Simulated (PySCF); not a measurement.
**CH3CH2CH2CHF2: NMR shifts at several levels of theory**

How much do the NMR shifts of CH3CH2CH2CHF2 (`CCCC(F)F`) depend on the level of theory, and what does each level cost?

Programs: PySCF 2.14.0, with density-fitted response routines of our own. Each step states its level of theory. These are calculated values for one molecule in the gas phase, unless marked as measured. Atoms are numbered from 0 throughout.

**What was measured.**

From G. Saielli, R. Bini, A. Bagno, Computational 19F NMR. 2. Organic compounds, RSC Adv. 2014, ESI (exp. from Berger-Braun-Kalinowski 1994 and Everett 1995): ¹⁹F shift of F4, F5 against CFCl3 (phase not stated) -116.8 ppm.

The results are compared with them further down.

## 1. The molecule as given

14 atoms, charge 0, multiplicity 1; geometry from: MMFF94s.

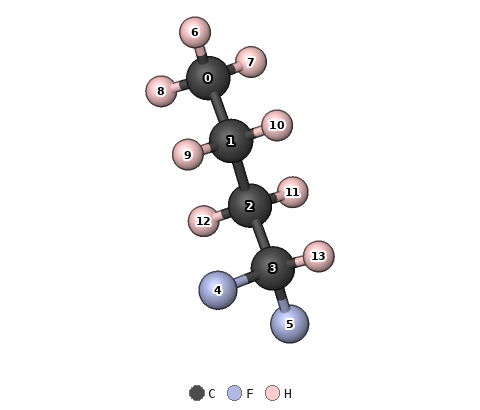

As it starts; carbon dark grey, fluorine light blue, hydrogen pink, atoms numbered.

## 2. Optimising the geometry at PBE0-D3(BJ)/def2-SVP

What the job is given:

```
{"job": {"xc": "PBE0", "basis": "def2-SVP", "d3": "d3bj", "grid": 1, "kind": "geom"}, "charge": 0, "multiplicity": 1}
C      1.848303     0.394344    -0.341485
C      0.442001     0.643362     0.179875
C     -0.403249    -0.627227     0.137392
C     -1.806042    -0.385318     0.658833
F     -2.452445     0.493186    -0.146715
F     -2.507849    -1.545417     0.610227
H      2.436246     1.316648    -0.301444
H      2.361685    -0.362179     0.260565
H      1.826346     0.050285    -1.380471
H     -0.030835     1.427502    -0.422763
H      0.500961     1.016654     1.208907
H      0.069964    -1.421156     0.726622
H     -0.465143    -0.993749    -0.894181
H     -1.819943    -0.006935     1.684726
```

The log of the run:

```text
step   0  E = -356.29520457  max force = 0.018745
step   1  E = -356.29618978  max force = 0.005483
step   2  E = -356.29629735  max force = 0.000912
step   3  E = -356.29631194  max force = 0.000269
optimisation converged
```

Wall time 25 s (1 thread, shared host).

Along the way:

```csv
step,energy from step 0 (eV),largest force component (eV/Å)
0,0.0000,0.9639
1,-0.0268,0.2819
2,-0.0297,0.0469
3,-0.0301,0.0138
```

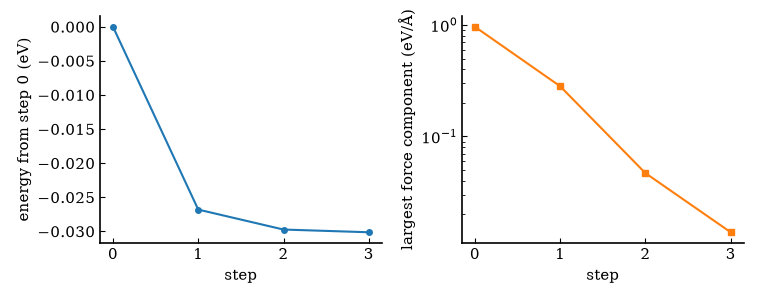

Energy and force, step by step.

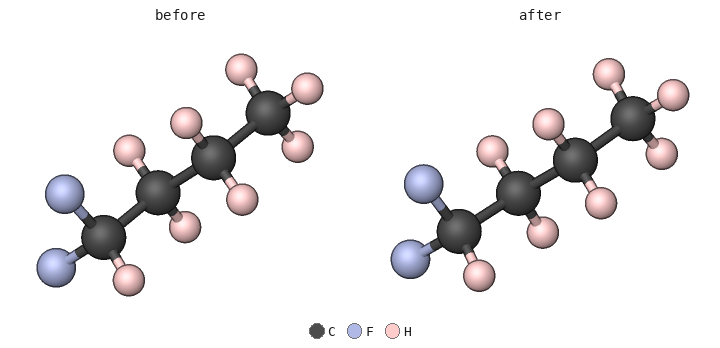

The geometry before (left) and after (right).

Distances of close pairs at the start and the end, largest changes first:

```csv
bond,before (Å),after (Å),change (Å)
C3–H13,1.094,1.106,+0.012
C2–C3,1.516,1.505,-0.011
C1–H10,1.096,1.104,+0.008
C0–H7,1.095,1.102,+0.007
C0–H8,1.095,1.102,+0.007
C2–H12,1.096,1.103,+0.007
C2–H11,1.096,1.102,+0.006
C1–H9,1.096,1.102,+0.006
```

The next job starts from the end point, and lists it.

```csv
at the end point,value
point group (found at 0.08 Å tolerance),C1
"rotational constants (GHz, main isotopes)","7.862, 1.745, 1.528"
dipole moment (D),2.14
```

## 3. Nuclear shieldings: WP04/pcSseg-1

What the job is given:

```
{"job": {"kind": "nmr", "xc": "WP04", "basis": "pcSseg-1", "pop": false}, "charge": 0, "multiplicity": 1}
C      1.889998     0.387523    -0.226357
C      0.457017     0.630320     0.217727
C     -0.407296    -0.619329     0.137588
C     -1.844800    -0.374491     0.509564
F     -2.404006     0.521561    -0.340877
F     -2.554998    -1.522268     0.414656
H      2.490561     1.306944    -0.164008
H      2.381621    -0.375380     0.398107
H      1.929091     0.034293    -1.269015
H     -0.001177     1.417615    -0.402673
H      0.448778     1.015390     1.252839
H     -0.018819    -1.408467     0.802179
H     -0.403816    -1.032360    -0.885320
H     -1.967074     0.018539     1.536130
```

With the program's defaults for keys left out, this is: GIAO WP04/pcSseg-1 NMR shielding, non-relativistic, gas phase.

The log of the run:

```text
coarse grid: 11480 points
cycle   1  E = -364.1370156809  dE =  4.740e-01  |g| = 1.098e+00  |ddm| = 3.139e+00
cycle   2  E = -363.8997010644  dE =  2.373e-01  |g| = 1.651e+00  |ddm| = 1.549e+00
cycle   3  E = -364.3297134003  dE = -4.300e-01  |g| = 1.325e-01  |ddm| = 9.857e-01
cycle   4  E = -364.3330520318  dE = -3.339e-03  |g| = 4.892e-02  |ddm| = 1.184e-01
cycle   5  E = -364.3335982760  dE = -5.462e-04  |g| = 1.030e-02  |ddm| = 4.072e-02
cycle   6  E = -364.3336212042  dE = -2.293e-05  |g| = 2.982e-03  |ddm| = 9.918e-03
cycle   7  E = -364.3336228575  dE = -1.653e-06  |g| = 3.947e-04  |ddm| = 2.249e-03
final grid: 111016 points
cycle   8  E = -364.4043753847  dE = -5.788e-05  |g| = 9.147e-03  |ddm| = 2.486e-02
cycle   9  E = -364.4043572449  dE =  1.814e-05  |g| = 1.362e-02  |ddm| = 1.441e-02
cycle  10  E = -364.4043930275  dE = -3.578e-05  |g| = 9.986e-04  |ddm| = 8.390e-03
cycle  11  E = -364.4043931980  dE = -1.704e-07  |g| = 2.722e-04  |ddm| = 8.146e-04
cycle  12  E = -364.4043932111  dE = -1.316e-08  |g| = 6.620e-05  |ddm| = 1.900e-04
cycle  13  E = -364.4043932121  dE = -9.551e-10  |g| = 1.897e-05  |ddm| = 6.407e-05
converged SCF energy = -364.4043932121

GIAO shielding tensors (ppm)
atom      isotropic    diamagn.    paramagn.     s11        s22        s33       span
  0 C      155.191     246.491     -91.300    145.573    148.371    171.628     26.055
  1 C      150.360     250.041     -99.680    141.962    151.609    157.511     15.550
  2 C      132.961     251.947    -118.987    112.409    131.280    155.193     42.785
  3 C       48.588     242.678    -194.091     26.849     55.146     63.768     36.918
  4 F      313.093     476.818    -163.725    216.477    350.911    371.891    155.414
  5 F      306.240     472.868    -166.629    201.250    347.338    370.130    168.880
  6 H       30.347      28.072       2.274     26.311     27.771     36.958     10.646
  7 H       30.677      29.726       0.952     26.925     28.868     36.240      9.315
  8 H       30.620      30.176       0.445     26.763     28.982     36.116      9.353
  9 H       30.148      32.311      -2.163     25.167     30.694     34.583      9.415
 10 H       30.469      31.963      -1.494     26.062     29.931     35.416      9.354
 11 H       30.104      31.968      -1.864     26.170     30.222     33.921      7.750
 12 H       29.901      32.312      -2.411     26.454     30.280     32.969      6.515
 13 H       25.986      28.522      -2.535     23.966     25.288     28.705      4.739
```

It took 14 s on 1 thread, shared host.

Shifts follow as δ = σ(reference) − σ, with reference shieldings (ppm) from runs at the same level and on the same kind of geometry: ¹H TMS 31.56, ¹³C TMS 172.4, ¹⁹F CFCl3 177.0. The references are single molecules in the gas phase, so shifts against H2O, NH3, PH3, H3PO4 or CFCl3 are not on the usual liquid scales and can be off by tens of ppm. Atoms listed in one row are averaged.

```csv
atoms,environment,σ (ppm),δ (ppm),measured
C3,sp3 CH bonded to 2 F,48.6,123.9,–
C2,sp3 CH2,133.0,39.5,–
C1,sp3 CH2,150.4,22.1,–
C0,methyl carbon,155.2,17.3,–
H13,hydrogen on an sp3 CH bonded to 2 F,25.99,5.58,–
"H11, H12",hydrogen on an sp3 CH2,30.00,1.56,–
"H9, H10",hydrogen on an sp3 CH2,30.31,1.26,–
"H6, H7, H8",hydrogen on a methyl carbon,30.55,1.02,–
"F4, F5",fluorine of a CF2 group,309.7,-132.7,-116.8
```

Sources of the measured values: G. Saielli, R. Bini, A. Bagno, Computational 19F NMR. 2. Organic compounds, RSC Adv. 2014, ESI (exp. from Berger-Braun-Kalinowski 1994 and Everett 1995), against CFCl3.

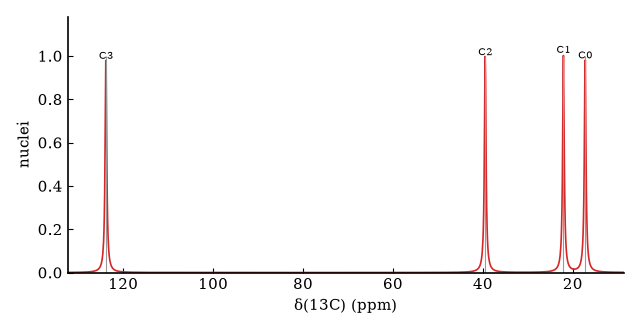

¹³C lines at the computed shifts, without couplings. Lines are broadened to a width of 0.43 ppm (Lorentzian).

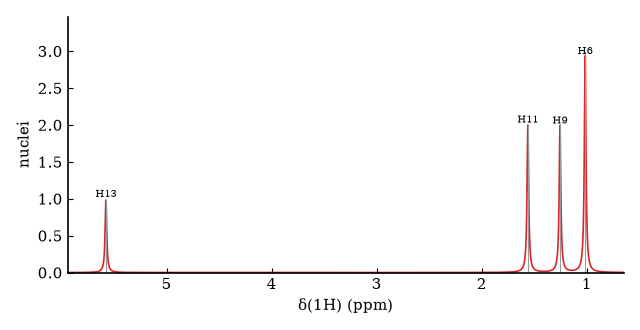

¹H lines at the computed shifts, without couplings. Lines are broadened to a width of 0.02 ppm (Lorentzian).

## 4. Shielding tensors: B97-2/pcSseg-1

Same as in step 3 but for these lines:

```diff
@@ -1,2 +1,2 @@
-{"job": {"kind": "nmr", "xc": "WP04", "basis": "pcSseg-1", "pop": false}, "charge": 0, "multiplicity": 1}
+{"job": {"kind": "nmr", "xc": "B97-2", "basis": "pcSseg-1", "pop": false}, "charge": 0, "multiplicity": 1}
 C      1.889998     0.387523    -0.226357
```

Level: GIAO B97-2/pcSseg-1 NMR shielding, non-relativistic, gas phase.

The log of the run:

```text
coarse grid: 11480 points
cycle   1  E = -356.6556032621  dE =  5.156e-01  |g| = 7.316e-01  |ddm| = 3.043e+00
cycle   2  E = -356.5763784277  dE =  7.922e-02  |g| = 1.039e+00  |ddm| = 9.951e-01
cycle   3  E = -356.7481519667  dE = -1.718e-01  |g| = 6.133e-02  |ddm| = 5.895e-01
cycle   4  E = -356.7487833066  dE = -6.313e-04  |g| = 3.014e-02  |ddm| = 6.258e-02
cycle   5  E = -356.7489898432  dE = -2.065e-04  |g| = 4.506e-03  |ddm| = 2.570e-02
cycle   6  E = -356.7489941142  dE = -4.271e-06  |g| = 1.373e-03  |ddm| = 4.562e-03
final grid: 111016 points
cycle   7  E = -356.7881592891  dE = -5.852e-05  |g| = 9.117e-03  |ddm| = 2.390e-02
cycle   8  E = -356.7881488684  dE =  1.042e-05  |g| = 1.234e-02  |ddm| = 1.096e-02
cycle   9  E = -356.7881700618  dE = -2.119e-05  |g| = 5.781e-04  |ddm| = 6.789e-03
cycle  10  E = -356.7881701271  dE = -6.528e-08  |g| = 1.750e-04  |ddm| = 5.085e-04
cycle  11  E = -356.7881701341  dE = -6.939e-09  |g| = 3.108e-05  |ddm| = 1.619e-04
cycle  12  E = -356.7881701343  dE = -2.121e-10  |g| = 9.107e-06  |ddm| = 2.863e-05
converged SCF energy = -356.7881701343

GIAO shielding tensors (ppm)
atom      isotropic    diamagn.    paramagn.     s11        s22        s33       span
  0 C      167.419     245.591     -78.172    157.534    160.478    184.246     26.712
  1 C      163.661     248.519     -84.858    156.173    165.264    169.546     13.373
  2 C      144.424     250.653    -106.229    123.865    142.306    167.102     43.237
  3 C       64.814     240.906    -176.092     44.678     70.551     79.212     34.534
  4 F      314.228     473.914    -159.686    224.268    339.791    378.626    154.359
  5 F      306.804     470.232    -163.428    207.218    338.293    374.902    167.684
  6 H       30.087      28.068       2.018     25.676     27.388     37.196     11.521
  7 H       30.478      29.242       1.237     26.472     28.520     36.443      9.971
  8 H       30.424      29.510       0.914     26.303     28.656     36.313     10.010
  9 H       29.972      31.524      -1.551     24.634     30.468     34.815     10.181
 10 H       30.257      31.360      -1.103     25.523     29.627     35.621     10.099
 11 H       29.952      31.428      -1.476     25.878     29.953     34.023      8.145
 12 H       29.804      31.555      -1.751     26.309     30.025     33.078      6.769
 13 H       25.723      28.215      -2.492     23.536     24.857     28.775      5.239
```

Run time: 15 s. Hardware: 1 thread, shared host.

Key values: δ C3 118.9, C2 39.3, C1 20.0, C0 16.3, H13 5.65, H11 1.50 ppm (means over like atoms).

## 5. NMR shieldings: BHandHLYP/pcSseg-1

Same as in step 4 but for these lines:

```diff
@@ -1,2 +1,2 @@
-{"job": {"kind": "nmr", "xc": "B97-2", "basis": "pcSseg-1", "pop": false}, "charge": 0, "multiplicity": 1}
+{"job": {"kind": "nmr", "xc": "BHandHLYP", "basis": "pcSseg-1", "pop": false}, "charge": 0, "multiplicity": 1}
 C      1.889998     0.387523    -0.226357
```

With the program's defaults for keys left out, this is: GIAO BHandHLYP/pcSseg-1 NMR shielding, non-relativistic, gas phase.

The log of the run:

```text
coarse grid: 11480 points
cycle   1  E = -356.5967876333  dE =  6.675e-01  |g| = 7.025e-01  |ddm| = 2.993e+00
cycle   2  E = -356.6001195418  dE = -3.332e-03  |g| = 7.560e-01  |ddm| = 7.293e-01
cycle   3  E = -356.6864134281  dE = -8.629e-02  |g| = 4.260e-02  |ddm| = 3.883e-01
cycle   4  E = -356.6866983392  dE = -2.849e-04  |g| = 2.220e-02  |ddm| = 3.775e-02
cycle   5  E = -356.6868037755  dE = -1.054e-04  |g| = 3.868e-03  |ddm| = 1.939e-02
cycle   6  E = -356.6868073770  dE = -3.602e-06  |g| = 6.785e-04  |ddm| = 3.317e-03
final grid: 111016 points
cycle   7  E = -356.7238741426  dE = -1.601e-05  |g| = 3.833e-03  |ddm| = 9.871e-03
cycle   8  E = -356.7238743485  dE = -2.060e-07  |g| = 3.884e-03  |ddm| = 4.956e-03
cycle   9  E = -356.7238770859  dE = -2.737e-06  |g| = 2.400e-04  |ddm| = 2.331e-03
cycle  10  E = -356.7238770931  dE = -7.146e-09  |g| = 1.305e-04  |ddm| = 2.325e-04
cycle  11  E = -356.7238770964  dE = -3.365e-09  |g| = 1.335e-05  |ddm| = 8.755e-05
cycle  12  E = -356.7238770965  dE = -3.843e-11  |g| = 3.716e-06  |ddm| = 1.295e-05
converged SCF energy = -356.7238770965

GIAO shielding tensors (ppm)
atom      isotropic    diamagn.    paramagn.     s11        s22        s33       span
  0 C      168.127     244.554     -76.427    158.137    161.629    184.615     26.478
  1 C      164.916     247.565     -82.649    157.528    166.833    170.388     12.859
  2 C      144.701     249.659    -104.957    123.685    142.817    167.602     43.917
  3 C       67.398     239.693    -172.295     48.787     73.165     80.241     31.455
  4 F      327.239     474.451    -147.212    235.435    353.864    392.418    156.984
  5 F      319.657     470.841    -151.184    218.008    352.065    388.897    170.889
  6 H       30.130      28.038       2.093     25.602     27.380     37.408     11.807
  7 H       30.518      29.160       1.358     26.381     28.539     36.634     10.253
  8 H       30.460      29.401       1.059     26.197     28.677     36.507     10.310
  9 H       30.049      31.425      -1.376     24.573     30.523     35.052     10.480
 10 H       30.365      31.306      -0.941     25.527     29.673     35.894     10.367
 11 H       30.044      31.289      -1.244     25.834     30.005     34.295      8.461
 12 H       29.837      31.356      -1.519     26.165     30.072     33.274      7.109
 13 H       25.974      28.129      -2.155     23.701     25.037     29.184      5.483
```

Run time: 14 s. Hardware: 1 thread, shared host.

This run: δ C3 116.6, C2 39.3, C1 19.1, C0 15.8, H13 5.47, H11 1.50 ppm (means over like atoms).

[end of part 1 of 2]
